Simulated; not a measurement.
**SnH (doublet): one geometry, many settings**

Aim: run SnH (doublet) at one geometry under a spread of methods and options, and see what each costs and gives.

Method: the settings change from run to run; program: unnamed code, Gaussian basis.

11 further runs of the same task are left out: 4 that didn't finish, 7 set aside as unsound or not needed. Runs told in other sessions of the task aren't counted.

## 1. The geometry

The geometry is a PBE0/def2-TZVPD stationary point (not a proven minimum) of the parent state, kept for this charge and spin. No spin-orbit coupling is included. Elements past krypton take def2 core potentials.

2 atoms, charge 0, spin multiplicity 2.

Atoms are counted from 1 here; the program's logs count them from 0.

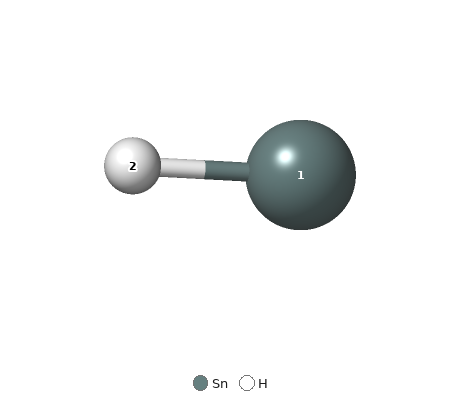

The structure; tin teal, hydrogen white; atoms are numbered from 1 in the order of the file.

Coordinates:

```xyz
2

Sn    0.0000    0.0000    0.0000
H     0.0000    0.0000    1.8060
```

## 2. MRCISD+Q(relaxed)(5,4)/def2-SVPD

File in.yaml:

```yaml
crystal:
  periodic: [false, false, false]
  atoms:
    - {symbol: Sn, position_ang: [0.000000, 0.000000, 0.000000]}
    - {symbol: H, position_ang: [0.000000, 0.000000, 1.806000]}
basis:
  gaussian: {orbitals: def2-SVPD, point_charges: [{charge: -0.50, position_ang: [4.347, 0.805, -0.231]}]}
magnetization: {spin_polarized: false, initial_magnetization: 1}
correlation: {method: fic_mrcisd_q_relaxed, electrons: outside_noble_gas, active_space: {window: {electrons: 5, orbitals: 4}}}
```

Run with:

```bash
$ dft run in.yaml --threads 1 --pin off --events-out ev --progress --plain --max-ram 2393MiB
```

The log of the run, shortened:

```text
Functional definition: HF
  name "HF"
  cite "Fock, Z. Phys. 61, 126 (1930) doi:10.1007/BF01340294"
  parent pbe
[...]
505 factors; integrals over basis functions are off by at most 3.0e-4 eV
[...]
mean field -5820.50395553 eV, -213.8995750865 hartree, gradient 1.6e-6 eV, S^2 0.750000; 5 other end points of the search recorded, 0 dependent functions left out
reference -5820.50395553 eV, -213.8995750865 hartree; 12, 11 occupied and 28, 29 virtual orbitals, 505 factors
state -5820.99326868 eV, -213.9175570132 hartree
contracted CI cycle   1: correlation 0.00000000 eV, 0.0000000000 hartree, residual 7.98e0 eV
contracted CI cycle   2: correlation -1.56819178 eV, -0.0576299848 hartree, residual 1.97e0 eV
contracted CI cycle   3: correlation -1.65882334 eV, -0.0609606333 hartree, residual 8.18e-1 eV
contracted CI cycle   4: correlation -1.67634207 eV, -0.0616044348 hartree, residual 3.59e-1 eV
contracted CI cycle   5: correlation -1.68002209 eV, -0.0617396732 hartree, residual 1.53e-1 eV
contracted CI cycle   6: correlation -1.68066346 eV, -0.0617632431 hartree, residual 6.86e-2 eV
contracted CI cycle   7: correlation -1.68080203 eV, -0.0617683355 hartree, residual 3.27e-2 eV
contracted CI cycle   8: correlation -1.68083122 eV, -0.0617694082 hartree, residual 1.46e-2 eV
contracted CI cycle   9: correlation -1.68083701 eV, -0.0617696208 hartree, residual 6.49e-3 eV
contracted CI cycle  10: correlation -1.68083808 eV, -0.0617696602 hartree, residual 2.88e-3 eV
contracted CI cycle  11: correlation -1.68083828 eV, -0.0617696675 hartree, residual 1.02e-3 eV
state -5820.99326868 eV, -213.9175570132 hartree; corrected -5822.77535046 eV, -213.9830473105 hartree
state -5820.85314463 eV, -213.9124075493 hartree
contracted CI cycle   1: correlation 0.00000000 eV, 0.0000000000 hartree, residual 8.59e0 eV
contracted CI cycle   2: correlation -1.70146045 eV, -0.0625275181 hartree, residual 1.86e0 eV
contracted CI cycle   3: correlation -1.79592891 eV, -0.0659991701 hartree, residual 6.11e-1 eV
contracted CI cycle   4: correlation -1.80540376 eV, -0.0663473644 hartree, residual 2.62e-1 eV
contracted CI cycle   5: correlation -1.80777079 eV, -0.0664343512 hartree, residual 1.11e-1 eV
contracted CI cycle   6: correlation -1.80806770 eV, -0.0664452625 hartree, residual 4.27e-2 eV
contracted CI cycle   7: correlation -1.80812062 eV, -0.0664472072 hartree, residual 1.75e-2 eV
contracted CI cycle   8: correlation -1.80812788 eV, -0.0664474740 hartree, residual 5.98e-3 eV
contracted CI cycle   9: correlation -1.80812891 eV, -0.0664475117 hartree, residual 2.48e-3 eV
contracted CI cycle  10: correlation -1.80812907 eV, -0.0664475177 hartree, residual 9.17e-4 eV
state -5820.85314463 eV, -213.9124075493 hartree; corrected -5822.77086824 eV, -213.9828825921 hartree
state -5820.99326868 eV, -213.9175570132 hartree; corrected -5822.77535046 eV, -213.9830473105 hartree
Total energy: -5822.77535046 eV, -213.9830473105 hartree
```

It took 1.5 s on 1 thread of Arm Neoverse V1, shared host.

From the report: 24 determinants; active occupations 2.00, 1.96, 1.00, 0.04.

## 3. MP2 on UHF/def2-mTZVP

File in.yaml:

```yaml
crystal:
  periodic: [false, false, false]
  atoms:
    - {symbol: Sn, position_ang: [0.000000, 0.000000, 0.000000]}
    - {symbol: H, position_ang: [0.000000, 0.000000, 1.806000]}
basis:
  gaussian: {orbitals: def2-mTZVP}
magnetization: {spin_polarized: true, initial_magnetization: 1}
correlation: {method: mp2, electrons: all}
accuracy: high
scf: {lower_state_search: off}
```

The command is unchanged.

The log of the run:

```text
Functional definition: HF
  name "HF"
  cite "Fock, Z. Phys. 61, 126 (1930) doi:10.1007/BF01340294"
  parent pbe
  exchange = exact_x
  correlation = 0
these checks for a lower state are left out or cut short: stability, starts, cluster_reference, orbital_swaps, neighbouring_geometries, increment
780 factors; integrals over basis functions are off by at most 3.4e-9 eV
mean field evaluation 1: about -5820.0990 eV, gradient 4.6e0 eV
mean field evaluation 2: about -5820.1565 eV, gradient 4.6e0 eV
mean field evaluation 4: about -5820.4936 eV, gradient 6.8e-1 eV
mean field evaluation 8: about -5820.4997 eV, gradient 3.8e-3 eV
mean field -5820.49968570 eV, -213.8994181731 hartree, gradient 4.0e-8 eV, S^2 0.764124; 0 other end points of the search recorded, 0 dependent functions left out
reference -5820.49968570 eV, -213.8994181731 hartree; 12, 11 occupied and 27, 28 virtual orbitals, 780 factors
second order -3.98778429 eV of doubles, -0.00000000 eV of singles
Total energy: -5824.48746999 eV, -214.0459665428 hartree
Checks for a lower state left out: stability, starts, cluster_reference, orbital_swaps, neighbouring_geometries, increment
```

Wall time 0.84 s (1 thread of Arm Neoverse V1, shared host).

From the report: ⟨S²⟩ of the determinant 0.764 (pure doublet: 0.75).

## 4. MP2 on UHF/def2-SVPD

File in.yaml:

```yaml
crystal:
  periodic: [false, false, false]
  atoms:
    - {symbol: Sn, position_ang: [0.000000, 0.000000, 0.000000]}
    - {symbol: H, position_ang: [0.000000, 0.000000, 1.806000]}
basis:
  gaussian: {orbitals: def2-SVPD}
magnetization: {spin_polarized: true, initial_magnetization: 1}
correlation: {method: mp2, electrons: outside_noble_gas}
accuracy: high
```

Same command.

The log of the run:

```text
Functional definition: HF
  name "HF"
  cite "Fock, Z. Phys. 61, 126 (1930) doi:10.1007/BF01340294"
  parent pbe
  exchange = exact_x
  correlation = 0
888 factors; integrals over basis functions are off by at most 2.4e-9 eV
mean field evaluation 1: about -5820.1136 eV, gradient 4.6e0 eV
mean field evaluation 2: about -5820.1277 eV, gradient 4.6e0 eV
mean field evaluation 4: about -5820.4437 eV, gradient 5.3e-1 eV
mean field evaluation 8: about -5820.4487 eV, gradient 3.4e-3 eV
mean field evaluation 16: about -5820.0385 eV, gradient 4.9e0 eV
mean field evaluation 32: about -5819.4708 eV, gradient 4.5e0 eV
mean field -5820.44869431 eV, -213.8975442740 hartree, gradient 3.9e-8 eV, S^2 0.764043; 4 other end points of the search recorded, 0 dependent functions left out
9 core orbitals not correlated: weight in the atoms' cores, before any rotation towards them, 0.999 or more for the frozen orbitals, at most 0.001 for the correlated occupied ones
reference -5820.44869431 eV, -213.8975442740 hartree; 3, 2 occupied and 28, 29 virtual orbitals, 888 factors
second order -1.54040681 eV of doubles, -0.00000000 eV of singles
Total energy: -5821.98910112 eV, -213.9541531802 hartree
```

Wall time 1 s (1 thread of Arm Neoverse V1, shared host).

From the report: ⟨S²⟩ of the determinant 0.764 (pure doublet: 0.75).

## 5. CASSCF(3,7)/def2-SVPD

File in.yaml:

```yaml
crystal:
  periodic: [false, false, false]
  atoms:
    - {symbol: Sn, position_ang: [0.000000, 0.000000, 0.000000]}
    - {symbol: H, position_ang: [0.000000, 0.000000, 1.806000]}
basis:
  gaussian: {orbitals: def2-SVPD}
magnetization: {spin_polarized: false, initial_magnetization: 1}
hamiltonian: {pseudopotentials: {relativity: none}}
correlation: {active_space: {window: {electrons: 3, orbitals: 7}}}
```

Launched as before.

The log of the run:

```text
Functional definition: HF
  name "HF"
  cite "Fock, Z. Phys. 61, 126 (1930) doi:10.1007/BF01340294"
  parent pbe
  exchange = exact_x
  correlation = 0
505 factors; integrals over basis functions are off by at most 3.0e-4 eV
mean field evaluation 1: about -5820.1046 eV, gradient 5.4e0 eV
mean field evaluation 2: about -5820.1091 eV, gradient 5.5e0 eV
mean field evaluation 4: about -5820.3536 eV, gradient 5.4e-1 eV
mean field evaluation 8: about -5820.3553 eV, gradient 9.1e-5 eV
mean field evaluation 16: about -5820.3553 eV, gradient 2.5e-4 eV
mean field -5820.35534911 eV, -213.8941139011 hartree, gradient 6.9e-6 eV, S^2 0.750000; 2 other end points of the search recorded, 0 dependent functions left out
reference -5820.35534911 eV, -213.8941139011 hartree; 12, 11 occupied and 28, 29 virtual orbitals, 505 factors
state -5821.31159741 eV, -213.9292553780 hartree
Total energy: -5821.31159741 eV, -213.9292553780 hartree
```

It took 2 s on 1 thread of Arm Neoverse V1, shared host.

From the report: 147 determinants; active occupations 1.92, 0.99, 0.05, 0.01, 0.01, 0.01, 0.01.

## 6. MP2 on UHF/def2-SVPD

File in.yaml:

```yaml
crystal:
  periodic: [false, false, false]
  atoms:
    - {symbol: Sn, position_ang: [0.000000, 0.000000, 0.000000]}
    - {symbol: H, position_ang: [0.000000, 0.000000, 1.806000]}
basis:
  gaussian: {orbitals: def2-SVPD}
magnetization: {spin_polarized: true, initial_magnetization: 1}
hamiltonian: {pseudopotentials: {relativity: scalar}}
correlation: {method: mp2, electrons: valence}
accuracy: high
scf: {lower_state_search: full}
output: {forces: true}
```

The command is unchanged.

The log of the run, shortened:

```text
Functional definition: HF
  name "HF"
  cite "Fock, Z. Phys. 61, 126 (1930) doi:10.1007/BF01340294"
  parent pbe
[...]
888 factors; integrals over basis functions are off by at most 2.4e-9 eV
[...]
mean field -5820.44887869 eV, -213.8975510501 hartree, gradient 3.9e-8 eV, S^2 0.764043; 7 other end points of the search recorded, 0 dependent functions left out
4 core orbitals not correlated: weight in the atoms' cores, before any rotation towards them, 1.000 or more for the frozen orbitals, at most 0.000 for the correlated occupied ones
reference -5820.44887869 eV, -213.8975510501 hartree; 8, 7 occupied and 28, 29 virtual orbitals, 888 factors
second order -2.22304605 eV of doubles, -0.00000000 eV of singles
[...]
Total energy: -5822.67192475 eV, -213.9792464858 hartree
Relativity: scalar
Atom 0 at     0.000000     0.000000     0.000000 Å, force    -0.000000     0.000000     0.373430 eV/Å
Atom 1 at     0.000000     0.000000     1.806000 Å, force     0.000000    -0.000000    -0.373430 eV/Å
Dipole moment:    -0.000000     0.000000    -0.118190 e Å
```

Wall time 2 s (1 thread of Arm Neoverse V1, shared host).

From the report: ⟨S²⟩ of the determinant 0.764 (pure doublet: 0.75).

## 7. CCSD on UHF/def2-SVP

File in.yaml:

```yaml
crystal:
  periodic: [false, false, false]
  atoms:
    - {symbol: Sn, position_ang: [0.000000, 0.000000, 0.000000]}
    - {symbol: H, position_ang: [0.000000, 0.000000, 1.806000]}
basis:
  gaussian: {orbitals: def2-SVP}
magnetization: {spin_polarized: true, initial_magnetization: 1}
correlation: {method: ccsd, electrons: outside_noble_gas}
```

The command is unchanged.

The log of the run, shortened:

```text
Functional definition: HF
  name "HF"
  cite "Fock, Z. Phys. 61, 126 (1930) doi:10.1007/BF01340294"
  parent pbe
[...]
393 factors; integrals over basis functions are off by at most 6.0e-4 eV
[...]
mean field -5820.43388002 eV, -213.8969998591 hartree, gradient 8.7e-6 eV, S^2 0.761294; 7 other end points of the search recorded, 0 dependent functions left out
determinant -5820.43388002 eV, -213.8969998591 hartree, with singles and doubles -5822.43348325 eV, -213.9704839222 hartree
determinant -5818.35404124 eV, -213.8205671937 hartree, with singles and doubles -5820.02494247 eV, -213.8819716811 hartree
determinant -5818.24077763 eV, -213.8164048328 hartree, with singles and doubles -5820.06819853 eV, -213.8835613122 hartree
determinant -5817.12147694 eV, -213.7752712911 hartree, with singles and doubles -5819.13911559 eV, -213.8494181436 hartree
9 core orbitals not correlated: weight in the atoms' cores, before any rotation towards them, 0.999 or more for the frozen orbitals, at most 0.001 for the correlated occupied ones
reference -5820.43388002 eV, -213.8969998591 hartree; 3, 2 occupied and 19, 20 virtual orbitals, 393 factors
second order -1.46250837 eV of doubles, -0.00000000 eV of singles
cycle   1  -1.99959075 eV  change    1.2e-5 eV  update   1.9e-4
[...]
cycle   6  -1.99959054 eV  change   -9.5e-7 eV  update   1.1e-6
Total energy: -5822.43347056 eV, -213.9704834560 hartree
```

Wall time 0.9 s (1 thread of Arm Neoverse V1, shared host).

From the report: ⟨S²⟩ of the determinant 0.761 (pure doublet: 0.75); correlation -1.9996 eV; T1 0.014; largest double amplitude 0.09.

## 8. HF (ROHF)/def2-SVPD

File in.yaml:

```yaml
crystal:
  periodic: [false, false, false]
  atoms:
    - {symbol: Sn, position_ang: [0.000000, 0.000000, 0.000000]}
    - {symbol: H, position_ang: [0.000000, 0.000000, 1.806000]}
basis:
  gaussian: {orbitals: def2-SVPD}
magnetization: {spin_polarized: false, initial_magnetization: 1}
hamiltonian: {xc: hf}
output: {forces: true, orbitals: {seedname: orbitals}}
```

Same command.

The log of the run:

```text
Functional definition: HF
  name "HF"
  cite "Fock, Z. Phys. 61, 126 (1930) doi:10.1007/BF01340294"
  parent pbe
  exchange = exact_x
  correlation = 0
505 factors; integrals over basis functions are off by at most 3.0e-4 eV
mean field evaluation 1: about -5820.1046 eV, gradient 5.4e0 eV
mean field evaluation 2: about -5820.1091 eV, gradient 5.5e0 eV
mean field evaluation 4: about -5820.3536 eV, gradient 5.4e-1 eV
mean field evaluation 8: about -5820.3553 eV, gradient 9.1e-5 eV
mean field evaluation 16: about -5820.1093 eV, gradient 5.5e0 eV
mean field -5820.35534911 eV, -213.8941139011 hartree, gradient 1.0e-5 eV, S^2 0.750000; 0 other end points of the search recorded, 0 dependent functions left out
the calculation of the forces begins
reference -5820.35534911 eV, -213.8941139011 hartree; 12, 11 occupied and 28, 29 virtual orbitals, 505 factors
Total energy: -5820.35534911 eV, -213.8941139011 hartree
Atom 0 at     0.000000     0.000000     0.000000 Å, force    -0.000000     0.000000     0.358276 eV/Å
Atom 1 at     0.000000     0.000000     1.806000 Å, force    -0.000000     0.000000    -0.358276 eV/Å
Dipole moment:     0.000000    -0.000000    -0.101027 e Å
```

Run time: 0.51 s. Hardware: 1 thread of Arm Neoverse V1, shared host.

## 9. BCCD(T) on ROHF/def2-SVPD

in.yaml, as its differences from that of step 8:

```diff
@@ -8,3 +8,4 @@
 magnetization: {spin_polarized: false, initial_magnetization: 1}
-hamiltonian: {xc: hf}
-output: {forces: true, orbitals: {seedname: orbitals}}
+correlation: {method: bccd_t, electrons: outside_noble_gas}
+accuracy: high
+output: {forces: true}
```

The command is unchanged.

The log of the run, shortened:

```text
Functional definition: HF
  name "HF"
  cite "Fock, Z. Phys. 61, 126 (1930) doi:10.1007/BF01340294"
  parent pbe
[...]
888 factors; integrals over basis functions are off by at most 2.4e-9 eV
[...]
mean field -5820.35537026 eV, -213.8941146785 hartree, gradient 1.2e-8 eV, S^2 0.750000; 2 other end points of the search recorded, 0 dependent functions left out
[...]
9 core orbitals not correlated: weight in the atoms' cores, before any rotation towards them, 0.999 or more for the frozen orbitals, at most 0.001 for the correlated occupied ones
reference -5820.35537026 eV, -213.8941146785 hartree; 3, 2 occupied and 28, 29 virtual orbitals, 888 factors
second order -1.58322287 eV of doubles, -0.05070329 eV of singles
cycle   1  -2.01828512 eV  change   -3.8e-1 eV  update   5.8e-2
[...]
cycle  22  -2.18419455 eV  change   2.8e-10 eV  update  2.6e-10
perturbative correction -0.04364398 eV, -0.0016038867 hartree
[...]
Total energy: -5822.58320879 eV, -213.9759862345 hartree
Atom 0 at     0.000000     0.000000     0.000000 Å, force    -0.000000    -0.000000     0.078719 eV/Å
Atom 1 at     0.000000     0.000000     1.806000 Å, force     0.000000     0.000000    -0.078719 eV/Å
Dipole moment:    -0.000000     0.000000    -0.126417 e Å
```

Run time: 4.2 s. Hardware: 1 thread of Arm Neoverse V1, shared host.

From the report: correlation -2.2278 eV; largest double amplitude 0.06.

## 10. NEVPT2(5,4)/def2-SVPD

in.yaml, as its differences from that of step 9:

```diff
@@ -8,4 +8,2 @@
 magnetization: {spin_polarized: false, initial_magnetization: 1}
-correlation: {method: bccd_t, electrons: outside_noble_gas}
-accuracy: high
-output: {forces: true}
+correlation: {method: sc_nevpt2, electrons: valence, active_space: {window: {electrons: 5, orbitals: 4}, states: [{multiplicity: 2, weights: [1, 0.5]}], root: 0}}
```

The command is unchanged.

The log of the run:

```text
Functional definition: HF
  name "HF"
  cite "Fock, Z. Phys. 61, 126 (1930) doi:10.1007/BF01340294"
  parent pbe
  exchange = exact_x
  correlation = 0
843 factors; integrals over basis functions are off by at most 1.6e-7 eV
mean field evaluation 1: about -5820.1043 eV, gradient 5.4e0 eV
mean field evaluation 2: about -5820.1090 eV, gradient 5.5e0 eV
mean field evaluation 4: about -5820.3536 eV, gradient 5.4e-1 eV
mean field evaluation 8: about -5820.3554 eV, gradient 9.1e-5 eV
mean field evaluation 16: about -5820.3554 eV, gradient 2.4e-4 eV
mean field -5820.35537025 eV, -213.8941146782 hartree, gradient 6.5e-6 eV, S^2 0.750000; 2 other end points of the search recorded, 0 dependent functions left out
reference -5820.35537025 eV, -213.8941146782 hartree; 12, 11 occupied and 28, 29 virtual orbitals, 843 factors
state -5820.59601149 eV, -213.9029580807 hartree
state -5820.53995897 eV, -213.9008981885 hartree
state -5820.59601149 eV, -213.9029580807 hartree; corrected -5822.62930207 eV, -213.9776801310 hartree
state -5820.53995897 eV, -213.9008981885 hartree; corrected -5822.60455909 eV, -213.9767708435 hartree
Total energy: -5822.62930207 eV, -213.9776801310 hartree
```

Run time: 1.2 s. Hardware: 1 thread of Arm Neoverse V1, shared host.

From the report: 6 determinants; active occupations (of the averaged states) 2.00, 1.96, 0.68, 0.36.

## 11. All runs side by side

Where basis and cores are those of an earlier FCI/def2-SVPD run (-5822.5975 eV), and the records show the same count of frozen orbitals and kind of state, the miss against it is given; a blank cell means that this couldn't be shown.

```csv
level,correlated,functions,energy (eV),from FCI (meV),time
"MRCISD+Q(relaxed)(5,4)/def2-SVPD (beside a point charge)",outside noble gas,40,-5822.7754,,1.5 s
MP2 on UHF/def2-mTZVP,all,39,-5824.4875,,0.84 s
MP2 on UHF/def2-SVPD,outside noble gas,40,-5821.9891,608.4,1 s
"CASSCF(3,7)/def2-SVPD",,40,-5821.3116,,2 s
MP2 on UHF/def2-SVPD (relativity set),valence,40,-5822.6719,,2 s
CCSD on UHF/def2-SVP,outside noble gas,31,-5822.4335,,0.9 s
HF (ROHF)/def2-SVPD,,40,-5820.3553,2242.1,0.51 s
BCCD(T) on ROHF/def2-SVPD,outside noble gas,40,-5822.5832,14.3,4.2 s
"NEVPT2(5,4)/def2-SVPD (lowest root of an average)",valence,40,-5822.6293,,1.2 s
```

## 12. Results

| quantity | value |
| --- | --- |
| runs | 9 |
| quickest | HF (ROHF)/def2-SVPD, 0.51 s |
| slowest | BCCD(T) on ROHF/def2-SVPD, 4.2 s |

In words: Total energies in different bases, with other cores or another treatment of relativity can't be set against each other. BCCD(T) on ROHF/def2-SVPD took 8 times as long as HF (ROHF)/def2-SVPD; the jobs differ in more than the method. Among the correlated runs with a miss given, it spans +14 to +608 meV. Hartree-Fock, CASSCF and CASCI lack dynamic correlation by design.
